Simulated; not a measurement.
# Zone-centre vibrations of ScF₃

ScF₃, cubic, space group Pm3̄m (No. 221); a = 3.973 Å. Zone-centre modes computed with LDA by linear response (a plane-wave cutoff of 420 eV and 8 × 8 × 8 k-points), at the computed lattice constants. Each line is drawn with a width of 8 cm⁻¹, chosen for the plot; the lines are those of transverse modes, and the longitudinal ones of polar modes lie higher.

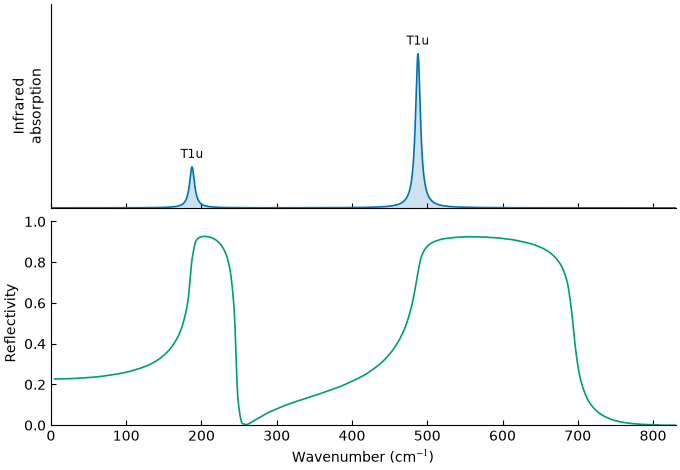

The primitive cell has four atoms, so there are 9 optical modes at the zone centre; they fall on three frequencies. The strongest infrared line is the T1u one at 487.7 cm⁻¹. The crystal has a centre of inversion, so no mode shows in both spectra. The mode at 124 cm⁻¹ has next to no strength in either spectrum. The vibrations raise the dielectric constant from 2.28 (electrons alone) to 7.95. More than 80 % of the light is reflected from about 185 to 235 cm⁻¹ and from about 490 to 675 cm⁻¹: reststrahlen bands. The reflectivity treats each mode as an oscillator whose damping is assumed to be 2 % of its frequency. Away from the zone centre this structure has imaginary frequencies with LDA, so it isn't stable at this level.

| frequency (cm⁻¹) | modes | symmetry | infrared (strongest = 100) |
| --- | --- | --- | --- |
| 124.1 | 3 | T2u | 0 |
| 187.5 | 3 | T1u | 27 |
| 487.7 | 3 | T1u | 100 |

The run (DFPT phonons and Raman tensors, LDA, ScF3, 4 atoms, k-mesh 8×8×8, cutoff 420 eV) took 3.9 min on 4 threads of Arm Neoverse N1, shared host.
